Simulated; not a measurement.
**CH4O (methanol): a chain of runs**

Aim: a series of 8 runs (SVWN5/STO-3G, USVWN5/STO-3G) of CH4O. 

Program for the calculation: unnamed code.

**Experimental background.**

From NIST CCCBDB, for the gas: vertical ionisation energy 10.96 eV.

The runs below are set against these values where they give the same quantity.

## 1. Starting point

CH4O: 6 atoms, total charge 0, spin state singlet. SMILES: `CO`. The coordinates come from a PBE0-D4/def2-TZVP relaxation.

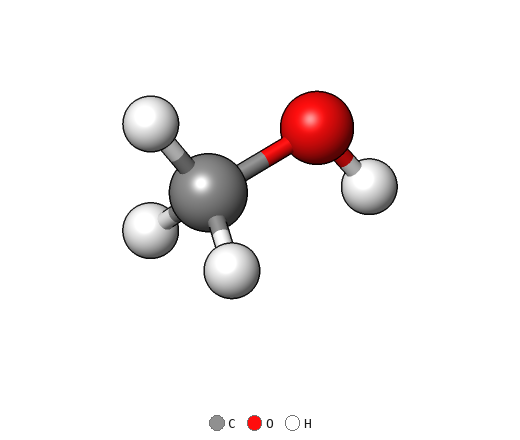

Viewed from a chosen angle; carbon grey, oxygen red, hydrogen white.

## 2. A single-point energy at SVWN5/STO-3G (run 1)

Contents of molecule.yaml:

```yaml
crystal:
  periodic: [false, false, false]
  atoms:
    - {symbol: C, position_ang: [-0.088400, -0.207400, -0.275700]}
    - {symbol: O, position_ang: [-0.165000, 0.316500, 1.030100]}
    - {symbol: H, position_ang: [-0.864700, -0.968400, -0.360900]}
    - {symbol: H, position_ang: [0.878800, -0.683600, -0.479200]}
    - {symbol: H, position_ang: [-0.272700, 0.554400, -1.043400]}
    - {symbol: H, position_ang: [0.512100, 0.988500, 1.129100]}
basis:
  gaussian:
    orbitals: STO-3G
hamiltonian:
  xc: {name: SVWN5}
output: {orbitals: {seedname: orbitals}}
```

On the command line:

```sh
$ dft run molecule.yaml --threads 1 --pin off --max-ram 2610MiB --events-out events.jsonl --progress --plain --runs-dir runs
```

The log of the run:

```text
Warning: RAYON_NUM_THREADS=1 ignored (pool sized by the plan → 1); use --threads N
Functional definition: SVWN5
  name "SVWN5"
  exchange = slater_x
  correlation = vwn5_c
194 factors; integrals over basis functions are off by at most 3.6e-5 eV
mean field evaluation 1: about -3080.4636 eV, gradient 1.1e1 eV
mean field evaluation 2: about -3080.3052 eV, gradient 1.4e1 eV
mean field evaluation 4: about -3080.8441 eV, gradient 3.2e-1 eV
mean field evaluation 8: about -3080.7877 eV, gradient 5.0e-4 eV
mean field -3080.78774491 eV, -113.2168613926 hartree, gradient 6.0e-5 eV, S^2 0.000000; 0 other end points of the search recorded, 0 dependent functions left out
reference -3080.78776083 eV, -113.2168619776 hartree; 9, 9 occupied and 5, 5 virtual orbitals, 194 factors
Total energy: -3080.78776083 eV, -113.2168619776 hartree
```

Run time: 0.18 s. Hardware: 1 thread of Arm Neoverse V2, shared host.

## 3. The energy at USVWN5/STO-3G (fill excite 0 0, maximum overlap yes) (run 2)

Contents of job.yaml:

```yaml
crystal:
  periodic: [false, false, false]
  atoms:
    - symbol: C
      position_ang: [-0.088400, -0.207400, -0.275700]
    - symbol: O
      position_ang: [-0.165000, 0.316500, 1.030100]
    - symbol: H
      position_ang: [-0.864700, -0.968400, -0.360900]
    - symbol: H
      position_ang: [0.878800, -0.683600, -0.479200]
    - symbol: H
      position_ang: [-0.272700, 0.554400, -1.043400]
    - symbol: H
      position_ang: [0.512100, 0.988500, 1.129100]
basis:
  gaussian:
    orbitals: STO-3G
    initial_orbitals: start.molden
    maximum_overlap: true
magnetization:
  spin_polarized: true
hamiltonian:
  xc: {name: SVWN5}
output:
  orbitals: {seedname: orbitals}
```

On the command line:

```sh
$ dft run job.yaml --threads 1 --pin off --max-ram 2610MiB --events-out events.jsonl --progress --plain --runs-dir runs
```

The log of the run:

```text
Warning: RAYON_NUM_THREADS=1 ignored (pool sized by the plan → 1); use --threads N
[... 4 set-up lines as earlier in the session ...]
these checks for a lower state are left out or cut short: stability, starts, cluster_reference, orbital_swaps, neighbouring_geometries, increment
194 factors; integrals over basis functions are off by at most 3.6e-5 eV
mean field evaluation 1: about -3069.4293 eV, gradient 1.2e1 eV
mean field evaluation 2: about -3065.8902 eV, gradient 2.5e1 eV
mean field evaluation 4: about -3070.2776 eV, gradient 2.8e0 eV
mean field evaluation 8: about -3070.3039 eV, gradient 1.0e-1 eV
mean field evaluation 16: about -3070.3040 eV, gradient 4.5e-6 eV
mean field -3070.30403120 eV, -112.8315920197 hartree, gradient 5.4e-6 eV, S^2 1.003426; 0 other end points of the search recorded, 0 dependent functions left out
reference -3070.30404616 eV, -112.8315925695 hartree; 9, 9 occupied and 5, 5 virtual orbitals, 194 factors
Total energy: -3070.30404616 eV, -112.8315925695 hartree
Checks for a lower state left out: stability, starts, cluster_reference, orbital_swaps, neighbouring_geometries, increment
```

It took 0.22 s on 1 thread of Arm Neoverse V2, shared host.

## 4. The triplet: a single-point energy at USVWN5/STO-3G (run 3)

Contents of run.yaml:

```yaml
crystal:
  periodic: [false, false, false]
  atoms:
    - {symbol: C, position_ang: [-0.088400, -0.207400, -0.275700]}
    - {symbol: O, position_ang: [-0.165000, 0.316500, 1.030100]}
    - {symbol: H, position_ang: [-0.864700, -0.968400, -0.360900]}
    - {symbol: H, position_ang: [0.878800, -0.683600, -0.479200]}
    - {symbol: H, position_ang: [-0.272700, 0.554400, -1.043400]}
    - {symbol: H, position_ang: [0.512100, 0.988500, 1.129100]}
basis:
  gaussian: {orbitals: STO-3G}
magnetization: {spin_polarized: true, initial_magnetization: 2}
hamiltonian: {xc: {name: SVWN5}}
```

On the command line:

```sh
$ dft run run.yaml --threads 1 --pin off --max-ram 2610MiB --events-out events.jsonl --progress --plain --runs-dir runs
```

The log of the run:

```text
Warning: RAYON_NUM_THREADS=1 ignored (pool sized by the plan → 1); use --threads N
[... 4 set-up lines as earlier in the session ...]
194 factors; integrals over basis functions are off by at most 3.6e-5 eV
mean field evaluation 1: about -3070.3619 eV, gradient 7.0e0 eV
mean field evaluation 2: about -3067.8938 eV, gradient 1.9e1 eV
mean field evaluation 4: about -3070.8364 eV, gradient 4.6e-1 eV
mean field evaluation 8: about -3070.7940 eV, gradient 3.1e-2 eV
mean field -3070.79400766 eV, -112.8495983224 hartree, gradient 5.3e-5 eV, S^2 2.000481; 0 other end points of the search recorded, 0 dependent functions left out
reference -3070.79402263 eV, -112.8495988728 hartree; 10, 8 occupied and 4, 6 virtual orbitals, 194 factors
Total energy: -3070.79402263 eV, -112.8495988728 hartree
```

Run time: 0.28 s. Hardware: 1 thread of Arm Neoverse V2, shared host.

Runs 4 to 7 aren't shown in full; the table further down has their settings and results.

## 5. The doublet cation: a single-point energy at USVWN5/STO-3G (run 8)

run.yaml: that of step 4 with these lines changed.

```diff
@@ -11,3 +11,4 @@
   gaussian: {orbitals: STO-3G}
-magnetization: {spin_polarized: true, initial_magnetization: 2}
+total_charge: 1
+magnetization: {spin_polarized: true, initial_magnetization: 1}
 hamiltonian: {xc: {name: SVWN5}}
```

On the command line:

```sh
$ dft run run.yaml --threads 1 --pin off --max-ram 2610MiB --events-out events.jsonl --progress --plain --runs-dir runs
```

The log of the run:

```text
Warning: RAYON_NUM_THREADS=1 ignored (pool sized by the plan → 1); use --threads N
[... 4 set-up lines as earlier in the session ...]
194 factors; integrals over basis functions are off by at most 3.6e-5 eV
mean field evaluation 1: about -3071.4078 eV, gradient 1.3e1 eV
mean field evaluation 2: about -3070.0859 eV, gradient 2.0e1 eV
mean field evaluation 4: about -3072.6805 eV, gradient 1.1e0 eV
mean field evaluation 8: about -3072.6313 eV, gradient 2.8e-3 eV
mean field evaluation 16: about -3071.1858 eV, gradient 2.1e0 eV
mean field -3072.63130643 eV, -112.9171178069 hartree, gradient 3.3e-5 eV, S^2 0.751255; 1 other end points of the search recorded, 0 dependent functions left out
reference -3072.63132423 eV, -112.9171184613 hartree; 9, 8 occupied and 5, 6 virtual orbitals, 194 factors
Total energy: -3072.63132423 eV, -112.9171184613 hartree
```

Run time: 0.3 s. Hardware: 1 thread of Arm Neoverse V2, shared host.

## 6. Overview of the runs

| run | level | starting guess | maximum overlap | partner | energy (Eh) | wall time |
| --- | --- | --- | --- | --- | --- | --- |
| 1 | SVWN5/STO-3G | – | – | base | -113.216862 | 0.18 s |
| 2 | USVWN5/STO-3G (fill excite 0 0, maximum overlap yes) | ground-state orbitals | yes | excited | -112.831593 | 0.22 s |
| 3 | USVWN5/STO-3G | – | – | triplet | -112.849599 | 0.28 s |
| 4 | USVWN5/STO-3G (fill excite 0 2, maximum overlap yes) | ground-state orbitals | yes | excited | -112.647705 | 5.1 s |
| 5 | USVWN5/STO-3G (fill hole 0, maximum overlap yes) | ground-state orbitals | yes | core hole | -93.489610 | 0.86 s |
| 6 | USVWN5/STO-3G (fill hole 1, maximum overlap yes) | ground-state orbitals | yes | core hole | -102.604296 | 0.88 s |
| 7 | USVWN5/STO-3G (fill hole 7, maximum overlap yes) | ground-state orbitals | yes | valence hole | -112.849913 | 1.5 s |
| 8 | USVWN5/STO-3G | – | – | cation | -112.917118 | 0.3 s |

## 7. Results

| quantity | value |
| --- | --- |
| doublet cation, run 8: total energy | -112.91712 Eh |
| doublet cation, run 8: ⟨S²⟩ | 0.751 |
| vertical ionisation energy (to the doublet cation) | 8.156 eV |
| vertical energy of the triplet above the singlet | 9.994 eV |

**Reading.** The vertical ionisation energy comes to 8.16 eV (188 kcal/mol). The negative HOMO energy of the first species, 1.75 eV, lies 6.41 eV below that difference. The measured vertical value is 10.96 eV (NIST CCCBDB): this level is 2.80 eV (26 %) too low. In a minimal basis such a difference can be off by several eV, whatever the method. At this shape the triplet lies 9.99 eV (230 kcal/mol) above the singlet. In runs 1, 2, 3, 4, 5, 6, 7, 8 the basis is minimal, so the values are rough. Spin contamination of the reference: run 2 ⟨S²⟩ = 1.00, run 4 ⟨S²⟩ = 1.00. Where it is this large, the reference is a mixture of spin states, and values that rest on it are in doubt. All runs together took 9.3 s, the longest 5.1 s.
